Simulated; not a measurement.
# Ti2Cd: single-point calculation

Ti2Cd (3 atoms in the cell), computed with DFT PBE, scalar-relativistic, plane waves, PAW, no spin polarisation.

The structure derives from an entry of the Crystallography Open Database. Figures and captions count atoms from 1; the log counts them from 0 in places.

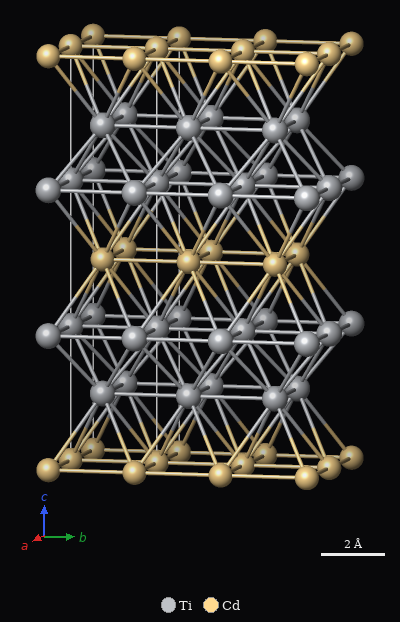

**Figure 1.** The input geometry (ball-and-stick view of the cell 2 times as large as that of the calculation, set on its symmetry axes, repeated 2 × 3 × 1, seen at an oblique angle). Near neighbours in the crystal (not all of them lie inside the picture): Ti has 4 Cd at 3.11 Å and 8 Ti at 2.84 to 2.87 Å; Cd has 4 Cd at 2.87 Å and 8 Ti at 3.11 Å.

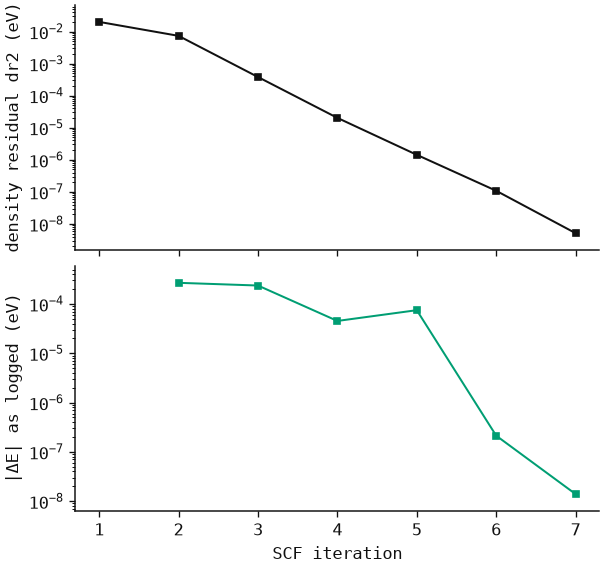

**Figure 2.** Convergence of the self-consistent field: density residual dr2 and size of the energy change against the SCF iteration. The residual falls at every step.

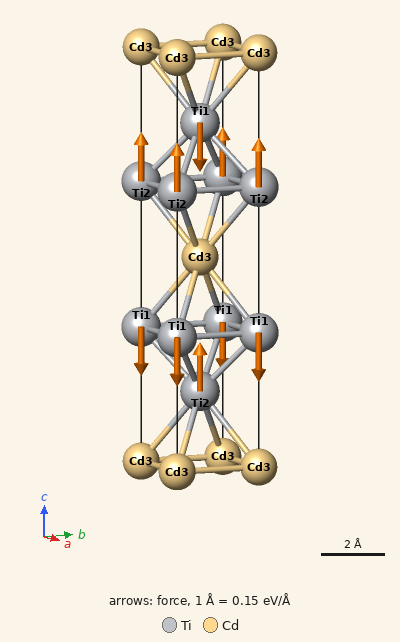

**Figure 3.** Forces on the atoms as orange arrows (ball-and-stick view of the cell 2 times as large as that of the calculation, set on its symmetry axes, seen slightly off an axis; atoms are numbered from 1 in the order of the input). The largest act on Ti1, Ti2 (0.24 eV/Å). The geometry is not a stationary point of this energy.

The input and output of the run follow.

### Input file
```yaml
crystal:
  lattice:
    - [-1.4325, 1.4325, 6.71]
    - [1.4325, -1.4325, 6.71]
    - [1.4325, 1.4325, -6.71]
  atoms:
    - { symbol: Ti, position: [0.324, 0.324, 0.0] }
    - { symbol: Ti, position: [0.676, 0.676, 0.0] }
    - { symbol: Cd, position: [0.0, 0.0, 0.0] }
basis:
  ecutwfc: 420
kpoints:
  mp_grid: { grid: [8, 8, 8] }
hamiltonian:
  xc: pbe
scf:
  occupations: { method: gaussian, width: 0.1 }
output:
  forces: true
  stress: true
  eigenvalues: true
```

Launched with:
```bash
dft run input.yaml --threads 1 --pin off --max-ram 2560MiB --backend cpu --events-out ev --progress --plain --runs-dir out
```

### Log
```
basis.fft_grid_basis auto: the FFT boxes are laid along the combinations [[1, 0, 1], [0, 1, 1], [0, 0, 1]] of the cell's own vectors, 2.865, 2.865 and 7.009 Å long. The dense box has 20×20×48 points. Along the cell's own vectors, as sized, it would have 48×48×48, 5.76 times as many. Of the 16 symmetry operations that the crystal satisfies within crystal.symmetry.tolerance (time reversal apart; of a slab, those that keep its plane) the dense box along the cell's own vectors carries 16, and the one as laid loses 12 of those. basis.fft_grid_basis: typed keeps the cell's own vectors: state it where this run's energies or levels are differenced outside the engine with another run's, or held beside a run that keeps those vectors.
Engine: dft, x86_64-unknown-linux-gnu
Pseudopotentials: kind: paw
Pseudopotential: Ti, paw, valence charge 12, recommended cutoff 420 eV (normal), Ti.paw
Pseudopotential: Cd, paw, valence charge 20, recommended cutoff 420 eV (normal), Cd.paw
Functional definition: PBE
  parameter kappa = 0.804
  parameter beta = 0.06672455060314922
  exchange = pbe_x(kappa = kappa, mu = beta*pi^2/3)
  correlation = pbe_c(beta = beta)
Crystal: 3 atoms, lattice volume = 55.077 Å³
Basis set: ecut = 420 eV, 1099 PW (Γ), FFT grids on a1+a3, a2+a3, a3, exchange–correlation on 40×40×96 points (8 copies of the dense FFT grid, shifted against one another)
Bands: 27, of which v1, the nominal top of the filled ones, is band 22 counted from 1 (21 counted from 0)
Symmetry: 16 space group operations
Space group: I4/mmm (ITA 139), of the structure as read, at distance tolerance 3.8e-5 Å
k-points: 59 of 512
Non-local potential: Ti, projectors of the file, l = 0: 3, l = 1: 2, l = 2: 3, l = 3: 1
Non-local potential: Cd, projectors of the file, l = 0: 3, l = 1: 2, l = 2: 2, l = 3: 1
PAW form: soft (Blöchl's): semilocal exchange-correlation on the pseudo side does not see the compensation charge
PAW one-centre angular grid: Ti, 590 points (default); XC on 64 Gauss nodes
PAW one-centre angular grid: Cd, 590 points (default); XC on 64 Gauss nodes
Initial density: superposition of atomic densities (neutral atoms: chi_scale 0, normalization atom), corrected by the library's trained network
Initial wavefunctions: pseudopotential atomic-orbital guess
Functional: x = pbe(κ = 0.804, μ = 0.2195149727645171), c = pbe(β = 0.06672455060314922)
SCF iter   1: F=—  HF=-13254.007290 eV  |F-HF|=—  |Δ(HF+E_count)|=         —  Δρ=4.68e-3  dr2=2.00e-2  ethr=1.77e-3  ⟨swp⟩=3.7  Hψ=5298  notcnv=0
preconditioner: auto → Kerker (q_TF=auto, 2.628 Å⁻¹)  [metal: Δε(μ)=0.002 eV  Ē_g=6.567 eV  σ=0.100 eV  W_gap=0.01  n_scr=20 (ndim 8)  ℏωp=22.4 eV  f_vac=0.000  D(μ)=2.78/eV (n_scr^D=22)]
SCF iter   2: F=—  HF=-13254.007021 eV  |F-HF|=—  |Δ(HF+E_count)|=   2.69e-4  Δρ=2.67e-3  dr2=7.34e-3  ethr=4.55e-5  ⟨swp⟩=1.0  Hψ=2065  notcnv=0
SCF iter   3: F=—  HF=-13254.006784 eV  |F-HF|=—  |Δ(HF+E_count)|=   2.37e-4  Δρ=4.84e-4  dr2=3.82e-4  ethr=1.67e-5  ⟨swp⟩=1.9  Hψ=1778  notcnv=0
SCF iter   4: F=—  HF=-13254.006739 eV  |F-HF|=—  |Δ(HF+E_count)|=   4.53e-5  Δρ=1.71e-4  dr2=2.03e-5  ethr=8.69e-7  ⟨swp⟩=2.0  Hψ=1978  notcnv=0
SCF iter   5: F=—  HF=-13254.006814 eV  |F-HF|=—  |Δ(HF+E_count)|=   7.49e-5  Δρ=4.38e-5  dr2=1.43e-6  ethr=4.62e-8  ⟨swp⟩=2.0  Hψ=2152  notcnv=0
SCF iter   6: F=—  HF=-13254.006813 eV  |F-HF|=—  |Δ(HF+E_count)|=   2.13e-7  Δρ=1.24e-5  dr2=1.08e-7  ethr=3.26e-9  ⟨swp⟩=2.6  Hψ=2529  notcnv=0
SCF iter   7: F=-13254.006813 eV  HF=-13254.006813 eV  |F-HF|=2.45e-9  |Δ(HF+E_count)|=   1.39e-8  Δρ=3.28e-6  dr2=5.14e-9  ethr=2.27e-10  ⟨swp⟩=5.1  Hψ=4819  notcnv=0
SCF 1 converged in 7 iterations: F = -13254.006813 eV  dr2 = 5.14e-9
  greatest PAW one-centre occupation: 1.000 electrons in one spin orbital (limit 2), on the Cd atom at site 2 (counted from 0), in its partial waves of l = 0
SCF converged after 7 iterations
Free energy (F): -13254.006813 eV
Harris-Foulkes:  -13254.006813 eV  (|F-HF|=2.45e-9)
Internal energy: -13253.993101 eV  (E = F + TS)
E sigma→0 (E₀):  -13253.999957 eV
Entropy (-TS):   -0.013712 eV (-4.571 meV/atom)
Fermi energy:    14.079040 eV
--- Per-component energies (eV) ---
  E_band       = -697.308494
  E_kinetic    = 1048.807081
  E_local      = -4734.934504  (includes V_loc(G=0)·N_el)
  E_nonlocal   = 47.533617
  E_hartree    = 2142.806268
  E_xc         = -372.765282
  E_vxc        = -467.046064  (∫ρ·V_xc dr)
  E_paw        = -6175.650816  (= ΣΔE_a)
  E_vpaw       = -877.283402  (= ΣTr[D̂ρ^β])
  E_aug_tail   = 0.000244  (compensation charges beyond the density's cutoff)
  E_ewald      = -5209.789710
  E_smearing   = -0.013712  (= −TS)
  E_closure    = -0.000000  (closes the sum)
  Σ components = -13254.006813   (vs F -13254.006813, Δ=0.00e0)
--- Forces (eV/Å), atoms counted from 1 ---
  atom   1  Ti    -0.00000000     0.00000000    -0.23973633
  atom   2  Ti     0.00000000     0.00000000     0.23973633
  atom   3  Cd    -0.00000000    -0.00000000    -0.00000000
  max |Σ_I F_I| component: 2.78e-17 eV/Å
--- Stress (GPa, compression-positive) ---
        0.420840       0.000000       0.000000
        0.000000       0.420840       0.000000
        0.000000       0.000000      -0.112713
  P = ⅓ Tr σ = 0.2430 GPa (2.430 kbar)
--- Band table (eV; the first three rows and the last of 59) ---
  k-point 0: bands = ["-88.6150", "-49.6461", "-49.6461", "-49.6100", "-42.7502", "-42.6447", "-19.1240", "-18.8248", "-18.8248", "-18.7499", "-18.6783", "-18.6783", "4.4505", "4.8658", "5.8511", "5.8511", "6.1263", "6.5180", "10.4976", "10.8831", "12.6777", "13.4242", "14.1070", "15.4946", "15.4946", "15.9972", "16.7516"]
  k-point 1: bands = ["-88.6139", "-49.6542", "-49.6540", "-49.6085", "-42.7284", "-42.6382", "-19.1047", "-18.9044", "-18.8846", "-18.7437", "-18.7236", "-18.7122", "4.6881", "5.0928", "5.6881", "5.7477", "5.9425", "7.0972", "11.1169", "11.3036", "12.9843", "13.6426", "14.3391", "15.1974", "15.4792", "15.8197", "16.1726"]
  k-point 2: bands = ["-88.6112", "-49.6733", "-49.6729", "-49.6051", "-42.6759", "-42.6227", "-19.0961", "-19.0273", "-18.9888", "-18.8537", "-18.8319", "-18.7224", "5.3434", "5.3568", "5.4008", "5.5022", "5.5579", "8.9056", "12.2256", "12.4513", "13.5347", "13.9830", "14.7635", "14.7641", "14.9524", "15.6653", "15.7424"]
  k-point 58: bands = ["-88.6150", "-49.6461", "-49.6461", "-49.6099", "-42.7501", "-42.6448", "-19.1223", "-18.8248", "-18.8248", "-18.7517", "-18.6784", "-18.6784", "4.4502", "4.8626", "5.8514", "5.8514", "6.1263", "6.9144", "8.7641", "12.0975", "12.6997", "14.0779", "14.2217", "15.4081", "15.4081", "16.0755", "16.7486"]
```

### Summary

- outcome: converged
- space group (tolerance 0.01 Å): I4/mmm (139)
- electrons treated: 44
- free energy: −13254.0068 eV
- Fermi energy: 14.079 eV
- gap on the k-point mesh: none (metallic)
- pressure: 0.24 GPa
- largest force (length of the vector): 0.240 eV/Å
- hardware: 1 thread of Intel Xeon (Granite Rapids), 64 GiB of memory available, shared host
- wall time: 2 s
- peak memory: 0.39 GiB
